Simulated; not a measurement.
# SbH2+ (triplet): one geometry, many settings at scale of all distances = 1.000

What do other methods and options give for SbH2+ (triplet) at this geometry, and how long do they take?

Method: the settings change from run to run; program: unnamed code, Gaussian basis.

23 further runs of the same task are left out: 19 that didn't finish, 4 set aside as unsound or not needed.

### 1 What is computed

The geometry derives from a PBE0/def2-TZVP stationary point (not a proven minimum). All distances are scaled together. No spin-orbit coupling is included. Elements past krypton take def2 core potentials.

3 atoms, charge 1, spin multiplicity 3.

Atoms are counted from 1 here; the program's logs count them from 0.

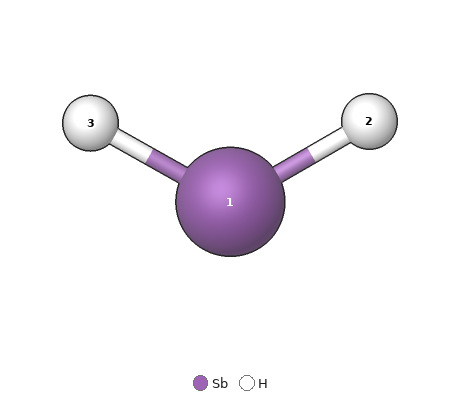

The structure; antimony purple, hydrogen white; atoms are numbered from 1 in the order of the file.

### 2 NEVPT2(2,3)/def2-SVP

Contents of in.yaml:

```yaml
crystal:
  periodic: [false, false, false]
  atoms:
    - {symbol: Sb, position_ang: [0.000000, -0.013638, 0.000000]}
    - {symbol: H, position_ang: [0.000000, 0.823741, -1.468803]}
    - {symbol: H, position_ang: [0.000000, 0.823741, 1.468803]}
basis:
  gaussian: {orbitals: def2-SVP, fitting: {mean_field: def2-universal-jkfit}}
total_charge: 1
magnetization: {spin_polarized: false, initial_magnetization: 2}
correlation: {method: sc_nevpt2, electrons: outside_noble_gas, active_space: {window: {electrons: 2, orbitals: 3}}}
```

On the command line:

```sh
> dft run in.yaml --threads 1 --pin off --events-out ev --progress --plain --max-ram 2393MiB
```

Output:

```text
Functional definition: HF
  name "HF"
  cite "Fock, Z. Phys. 61, 126 (1930) doi:10.1007/BF01340294"
  parent pbe
  exchange = exact_x
  correlation = 0
254 factors; integrals over basis functions are off by at most 3.8e-1 eV
mean field evaluation 1: about -6532.1660 eV, gradient 6.7e0 eV
mean field evaluation 2: about -6532.5130 eV, gradient 1.8e0 eV
mean field evaluation 4: about -6532.5584 eV, gradient 1.3e-1 eV
mean field -6532.55874401 eV, -240.0671059151 hartree, gradient 9.9e-7 eV, S^2 2.000000; 0 other end points of the search recorded, 0 dependent functions left out
reference -6532.55874401 eV, -240.0671059151 hartree; 13, 11 occupied and 23, 25 virtual orbitals, 254 factors
state -6532.55874401 eV, -240.0671059151 hartree
state -6532.55874401 eV, -240.0671059151 hartree; corrected -6534.39617610 eV, -240.1346302988 hartree
WARN: 1 active orbitals are nearly empty or full. The corrections depend on them more than the energy does, and are more stable in an active space without them
Total energy: -6534.39617610 eV, -240.1346302988 hartree
```

Run time: 2.7 s. Hardware: 1 thread of Intel Xeon at 2.50GHz, shared host.

From the report: 4 determinants; active occupations 1.00, 1.00, 0.00. The report marks this result as in doubt.

### 3 HF/def2-mTZVP

Contents of in.yaml:

```yaml
crystal:
  periodic: [false, false, false]
  atoms:
    - {symbol: Sb, position_ang: [0.000000, -0.013638, 0.000000]}
    - {symbol: H, position_ang: [0.000000, 0.823741, -1.468803]}
    - {symbol: H, position_ang: [0.000000, 0.823741, 1.468803]}
basis:
  gaussian: {orbitals: def2-mTZVP}
total_charge: 1
magnetization: {spin_polarized: false, initial_magnetization: 2}
hamiltonian: {xc: hf, pseudopotentials: {relativity: scalar}}
output: {orbitals: {seedname: orbitals}}
```

The command is unchanged.

Output:

```text
Functional definition: HF
  name "HF"
  cite "Fock, Z. Phys. 61, 126 (1930) doi:10.1007/BF01340294"
  parent pbe
  exchange = exact_x
  correlation = 0
486 factors; integrals over basis functions are off by at most 2.6e-4 eV
mean field evaluation 1: about -6532.0550 eV, gradient 7.3e0 eV
mean field evaluation 2: about -6532.0569 eV, gradient 7.3e0 eV
mean field evaluation 4: about -6532.5078 eV, gradient 7.0e-1 eV
mean field evaluation 8: about -6532.5148 eV, gradient 3.9e-4 eV
mean field -6532.51477782 eV, -240.0654901872 hartree, gradient 1.4e-5 eV, S^2 2.000000; 0 other end points of the search recorded, 0 dependent functions left out
reference -6532.51477782 eV, -240.0654901872 hartree; 13, 11 occupied and 29, 31 virtual orbitals, 486 factors
Total energy: -6532.51477782 eV, -240.0654901872 hartree
Relativity: scalar
```

It took 4.4 s on 1 thread of Intel Xeon at 2.50GHz, shared host.

### 4 BCCD/def2-SVP

Contents of in.yaml:

```yaml
crystal:
  periodic: [false, false, false]
  atoms:
    - {symbol: Sb, position_ang: [0.000000, -0.013638, 0.000000]}
    - {symbol: H, position_ang: [0.000000, 0.823741, -1.468803]}
    - {symbol: H, position_ang: [0.000000, 0.823741, 1.468803]}
basis:
  gaussian: {orbitals: def2-SVP}
total_charge: 1
magnetization: {spin_polarized: true, initial_magnetization: 2}
hamiltonian: {xc: {name: B3LYP}}
correlation: {method: bccd, electrons: valence, diis_vectors: 4}
```

Same command.

Output, cut to the lines that bear on the results:

```text
Functional definition: B3LYP
  name "B3LYP"
  cite "Stephens, Devlin, Chabalowski & Frisch, J. Phys. Chem. 98, 11623 (1994) doi:10.1021/j100096a001"
  cite "Becke, Phys. Rev. A 38, 3098 (1988) doi:10.1103/PhysRevA.38.3098"
  cite "Lee, Yang & Parr, Phys. Rev. B 37, 785 (1988) doi:10.1103/PhysRevB.37.785"
  cite "Vosko, Wilk & Nusair, Can. J. Phys. 58, 1200 (1980) doi:10.1139/p80-159"
[...]
436 factors; integrals over basis functions are off by at most 5.6e-4 eV
[...]
mean field -6561.40822425 eV, -241.1273047590 hartree, gradient 2.4e-6 eV, S^2 2.001649; 0 other end points of the search recorded, 0 dependent functions left out
4 core orbitals not correlated: weight in the atoms' cores, before any rotation towards them, 1.000 or more for the frozen orbitals, at most 0.000 for the correlated occupied ones
reference -6532.29023516 eV, -240.0572383967 hartree; 9, 7 occupied and 23, 25 virtual orbitals, 436 factors
second order -2.55335206 eV of doubles, -0.22200324 eV of singles
cycle   1  -3.10590271 eV  change   -3.3e-1 eV  update   5.0e-2
[...]
cycle   9  -3.25437035 eV  change    9.8e-6 eV  update   1.3e-5
Total energy: -6535.54460551 eV, -240.1768343012 hartree
```

Run time: 7 s. Hardware: 1 thread of Intel Xeon at 2.50GHz, shared host.

From the report: ⟨S²⟩ of the determinant 2.002 (pure triplet: 2.00); correlation -3.2544 eV; largest double amplitude 0.06.

### 5 MP2 on UHF/def2-SVP

in.yaml, as its differences from that of step 4:

```diff
@@ -10,3 +10,2 @@
 magnetization: {spin_polarized: true, initial_magnetization: 2}
-hamiltonian: {xc: {name: B3LYP}}
-correlation: {method: bccd, electrons: valence, diis_vectors: 4}
+correlation: {method: mp2, electrons: outside_noble_gas}
```

Launched as before.

Output:

```text
Functional definition: HF
  name "HF"
  cite "Fock, Z. Phys. 61, 126 (1930) doi:10.1007/BF01340294"
  parent pbe
  exchange = exact_x
  correlation = 0
436 factors; integrals over basis functions are off by at most 5.6e-4 eV
mean field evaluation 1: about -6532.1827 eV, gradient 5.9e0 eV
mean field evaluation 2: about -6532.2064 eV, gradient 5.9e0 eV
mean field evaluation 4: about -6532.6216 eV, gradient 5.6e-1 eV
mean field evaluation 8: about -6532.6290 eV, gradient 4.6e-3 eV
mean field -6532.62897339 eV, -240.0696867972 hartree, gradient 3.0e-6 eV, S^2 2.005432; 0 other end points of the search recorded, 0 dependent functions left out
9 core orbitals not correlated: weight in the atoms' cores, before any rotation towards them, 0.999 or more for the frozen orbitals, at most 0.000 for the correlated occupied ones
reference -6532.62897339 eV, -240.0696867972 hartree; 4, 2 occupied and 23, 25 virtual orbitals, 436 factors
second order -1.78806532 eV of doubles, -0.00000000 eV of singles
Total energy: -6534.41703871 eV, -240.1353969856 hartree
```

Wall time 2 s (1 thread of Intel Xeon at 2.50GHz, shared host).

From the report: ⟨S²⟩ of the determinant 2.005 (pure triplet: 2.00).

### 6 BCCD on UHF/def2-SVP

in.yaml, as its differences from that of step 5:

```diff
@@ -7,5 +7,5 @@
 basis:
-  gaussian: {orbitals: def2-SVP}
+  gaussian: {orbitals: def2-SVP, point_charges: [{charge: -0.50, position_ang: [3.726, -0.577, 0.014]}]}
 total_charge: 1
 magnetization: {spin_polarized: true, initial_magnetization: 2}
-correlation: {method: mp2, electrons: outside_noble_gas}
+correlation: {method: bccd, electrons: outside_noble_gas, diis_vectors: 4}
```

Same command.

Output, cut to the lines that bear on the results:

```text
Functional definition: HF
  name "HF"
  cite "Fock, Z. Phys. 61, 126 (1930) doi:10.1007/BF01340294"
  parent pbe
[...]
436 factors; integrals over basis functions are off by at most 5.6e-4 eV
[...]
mean field -6534.49368168 eV, -240.1382135627 hartree, gradient 2.9e-6 eV, S^2 2.005360; 0 other end points of the search recorded, 0 dependent functions left out
9 core orbitals not correlated: weight in the atoms' cores, before any rotation towards them, 0.999 or more for the frozen orbitals, at most 0.000 for the correlated occupied ones
reference -6534.49368168 eV, -240.1382135627 hartree; 4, 2 occupied and 23, 25 virtual orbitals, 436 factors
second order -1.78552429 eV of doubles, -0.00000000 eV of singles
cycle   1  -2.17514948 eV  change   -3.9e-1 eV  update   5.3e-2
[...]
cycle  11  -2.34831882 eV  change    1.1e-6 eV  update   1.6e-6
Total energy: -6536.84200049 eV, -240.2245126874 hartree
```

Run time: 4.2 s. Hardware: 1 thread of Intel Xeon at 2.50GHz, shared host.

From the report: ⟨S²⟩ of the determinant 2.005 (pure triplet: 2.00); correlation -2.3483 eV; largest double amplitude 0.06.

### 7 BCCD on UHF/def2-mTZVP

in.yaml, as its differences from that of step 6:

```diff
@@ -7,3 +7,3 @@
 basis:
-  gaussian: {orbitals: def2-SVP, point_charges: [{charge: -0.50, position_ang: [3.726, -0.577, 0.014]}]}
+  gaussian: {orbitals: def2-mTZVP}
 total_charge: 1
```

Same command.

Output, cut to the lines that bear on the results:

```text
Functional definition: HF
  name "HF"
  cite "Fock, Z. Phys. 61, 126 (1930) doi:10.1007/BF01340294"
  parent pbe
[...]
486 factors; integrals over basis functions are off by at most 2.6e-4 eV
[...]
mean field -6532.58746142 eV, -240.0681612603 hartree, gradient 2.0e-6 eV, S^2 2.005388; 0 other end points of the search recorded, 0 dependent functions left out
9 core orbitals not correlated: weight in the atoms' cores, before any rotation towards them, 0.999 or more for the frozen orbitals, at most 0.000 for the correlated occupied ones
reference -6532.58746142 eV, -240.0681612603 hartree; 4, 2 occupied and 29, 31 virtual orbitals, 486 factors
second order -1.60791399 eV of doubles, -0.00000000 eV of singles
cycle   1  -1.97973851 eV  change   -3.7e-1 eV  update   5.7e-2
[...]
cycle  11  -2.17033635 eV  change    1.6e-6 eV  update   1.1e-6
Total energy: -6534.75779777 eV, -240.1479196500 hartree
```

It took 4.3 s on 1 thread of Intel Xeon at 2.50GHz, shared host.

From the report: ⟨S²⟩ of the determinant 2.005 (pure triplet: 2.00); correlation -2.1703 eV; largest double amplitude 0.06.

### 8 MP2 on UHF/def2-TZVP

in.yaml, as its differences from that of step 7:

```diff
@@ -7,5 +7,5 @@
 basis:
-  gaussian: {orbitals: def2-mTZVP}
+  gaussian: {orbitals: def2-TZVP}
 total_charge: 1
 magnetization: {spin_polarized: true, initial_magnetization: 2}
-correlation: {method: bccd, electrons: outside_noble_gas, diis_vectors: 4}
+correlation: {method: mp2, electrons: outside_noble_gas}
```

Same command.

Output:

```text
Functional definition: HF
  name "HF"
  cite "Fock, Z. Phys. 61, 126 (1930) doi:10.1007/BF01340294"
  parent pbe
  exchange = exact_x
  correlation = 0
567 factors; integrals over basis functions are off by at most 6.2e-4 eV
mean field evaluation 1: about -6532.3433 eV, gradient 7.5e0 eV
mean field evaluation 2: about -6532.3473 eV, gradient 7.5e0 eV
mean field evaluation 4: about -6532.8542 eV, gradient 1.2e0 eV
mean field evaluation 8: about -6532.8749 eV, gradient 3.0e-3 eV
mean field -6532.87485426 eV, -240.0787227525 hartree, gradient 9.4e-6 eV, S^2 2.006800; 0 other end points of the search recorded, 0 dependent functions left out
9 core orbitals not correlated: weight in the atoms' cores, before any rotation towards them, 0.999 or more for the frozen orbitals, at most 0.000 for the correlated occupied ones
reference -6532.87485426 eV, -240.0787227525 hartree; 4, 2 occupied and 49, 51 virtual orbitals, 567 factors
second order -2.15915111 eV of doubles, -0.00000000 eV of singles
Total energy: -6535.03400538 eV, -240.1580700924 hartree
```

It took 2.8 s on 1 thread of Intel Xeon at 2.50GHz, shared host.

From the report: ⟨S²⟩ of the determinant 2.007 (pure triplet: 2.00).

### 9 MRCISD+Q(4,7)/def2-SVP

Contents of in.yaml:

```yaml
crystal:
  periodic: [false, false, false]
  atoms:
    - {symbol: Sb, position_ang: [0.000000, -0.013638, 0.000000]}
    - {symbol: H, position_ang: [0.000000, 0.823741, -1.468803]}
    - {symbol: H, position_ang: [0.000000, 0.823741, 1.468803]}
basis:
  gaussian: {orbitals: def2-SVP}
total_charge: 1
magnetization: {spin_polarized: false, initial_magnetization: 2}
correlation: {method: fic_mrcisd_q, electrons: outside_noble_gas, active_space: {window: {electrons: 4, orbitals: 7}}}
scf: {lower_state_search: off}
```

Same command.

Output, cut to the lines that bear on the results:

```text
Functional definition: HF
  name "HF"
  cite "Fock, Z. Phys. 61, 126 (1930) doi:10.1007/BF01340294"
  parent pbe
[...]
436 factors; integrals over basis functions are off by at most 5.6e-4 eV
[...]
mean field -6532.55870762 eV, -240.0671045779 hartree, gradient 1.3e-6 eV, S^2 2.000000; 0 other end points of the search recorded, 0 dependent functions left out
reference -6532.55870762 eV, -240.0671045779 hartree; 13, 11 occupied and 23, 25 virtual orbitals, 436 factors
state -6533.36357297 eV, -240.0966828338 hartree
contracted CI cycle   1: correlation 0.00000000 eV, 0.0000000000 hartree, residual 8.88e0 eV
contracted CI cycle   2: correlation -1.49726095 eV, -0.0550233250 hartree, residual 2.07e0 eV
contracted CI cycle   3: correlation -1.58991440 eV, -0.0584282764 hartree, residual 6.85e-1 eV
contracted CI cycle   4: correlation -1.59948124 eV, -0.0587798514 hartree, residual 2.34e-1 eV
contracted CI cycle   5: correlation -1.60049155 eV, -0.0588169795 hartree, residual 7.81e-2 eV
contracted CI cycle   6: correlation -1.60059551 eV, -0.0588208001 hartree, residual 2.54e-2 eV
contracted CI cycle   7: correlation -1.60060836 eV, -0.0588212723 hartree, residual 9.73e-3 eV
contracted CI cycle   8: correlation -1.60061021 eV, -0.0588213403 hartree, residual 3.51e-3 eV
contracted CI cycle   9: correlation -1.60061045 eV, -0.0588213491 hartree, residual 1.24e-3 eV
contracted CI cycle  10: correlation -1.60061048 eV, -0.0588213500 hartree, residual 4.10e-4 eV
state -6533.36357297 eV, -240.0966828338 hartree; corrected -6535.03375457 eV, -240.1580608756 hartree
Total energy: -6535.03375457 eV, -240.1580608756 hartree
Checks for a lower state left out: stability, starts, cluster_reference, orbital_swaps, neighbouring_geometries, increment
```

Run time: 9 s. Hardware: 1 thread of Intel Xeon at 2.50GHz, shared host.

From the report: 220 determinants; active occupations 1.96, 1.00, 1.00, 0.03, 0.01, 0.00, 0.00.

### 10 NEVPT4(SD)(2,5)/def2-SVP

in.yaml, as its differences from that of step 9:

```diff
@@ -10,3 +10,2 @@
 magnetization: {spin_polarized: false, initial_magnetization: 2}
-correlation: {method: fic_mrcisd_q, electrons: outside_noble_gas, active_space: {window: {electrons: 4, orbitals: 7}}}
-scf: {lower_state_search: off}
+correlation: {method: fic_nevpt4_sd, electrons: outside_noble_gas, active_space: {window: {electrons: 2, orbitals: 5}}}
```

Launched as before.

Output:

```text
Functional definition: HF
  name "HF"
  cite "Fock, Z. Phys. 61, 126 (1930) doi:10.1007/BF01340294"
  parent pbe
  exchange = exact_x
  correlation = 0
436 factors; integrals over basis functions are off by at most 5.6e-4 eV
mean field evaluation 1: about -6532.1405 eV, gradient 6.7e0 eV
mean field evaluation 2: about -6532.1636 eV, gradient 6.7e0 eV
mean field evaluation 4: about -6532.5546 eV, gradient 4.7e-1 eV
mean field evaluation 8: about -6532.5587 eV, gradient 3.9e-2 eV
mean field evaluation 16: about -6532.5587 eV, gradient 1.3e-6 eV
mean field -6532.55870762 eV, -240.0671045779 hartree, gradient 1.3e-6 eV, S^2 2.000000; 0 other end points of the search recorded, 0 dependent functions left out
reference -6532.55870762 eV, -240.0671045779 hartree; 13, 11 occupied and 23, 25 virtual orbitals, 436 factors
state -6532.63841848 eV, -240.0700338979 hartree
state -6532.63841848 eV, -240.0700338979 hartree; corrected -6534.93480170 eV, -240.1544244245 hartree
WARN: 1 active orbitals are nearly empty or full. The corrections depend on them more than the energy does, and are more stable in an active space without them
Total energy: -6534.93480170 eV, -240.1544244245 hartree
```

Run time: 10 s. Hardware: 1 thread of Intel Xeon at 2.50GHz, shared host.

From the report: 8 determinants; active occupations 1.00, 1.00, 0.00, 0.00, 0.00. The report marks this result as in doubt.

### 11 All runs side by side

Where basis and cores are those of an earlier FCI/def2-SVP run (-6535.0307 eV), and the state is the same kind, the miss against it is given. † marks a result that the program doubts.

```csv
level,correlated,functions,energy (eV),from FCI (meV),time
"NEVPT2(2,3)/def2-SVP †",outside noble gas,36,-6534.3962,634.5,2.7 s
HF/def2-mTZVP (relativity set),,42,-6532.5148,,4.4 s
BCCD/def2-SVP (on B3LYP orbitals),valence,36,-6535.5446,,7 s
MP2 on UHF/def2-SVP,outside noble gas,36,-6534.4170,613.7,2 s
BCCD on UHF/def2-SVP (beside a point charge),outside noble gas,36,-6536.8420,,4.2 s
BCCD on UHF/def2-mTZVP,outside noble gas,42,-6534.7578,,4.3 s
MP2 on UHF/def2-TZVP,outside noble gas,62,-6535.0340,,2.8 s
"MRCISD+Q(4,7)/def2-SVP",outside noble gas,36,-6535.0338,-3.0,9 s
"NEVPT4(SD)(2,5)/def2-SVP †",outside noble gas,36,-6534.9348,95.9,10 s
```

### 12 Results

```
quantity                             value
    runs                                 9
quickest          MP2 on UHF/def2-SVP, 2 s
 slowest  NEVPT4(SD)(2,5)/def2-SVP †, 10 s
```

In words: Total energies in different bases, with other cores or another treatment of relativity can't be set against each other. NEVPT4(SD)(2,5)/def2-SVP † took 5 times as long as MP2 on UHF/def2-SVP; the jobs differ in more than the method. Among the correlated runs with a miss given, it spans -3 to +635 meV.
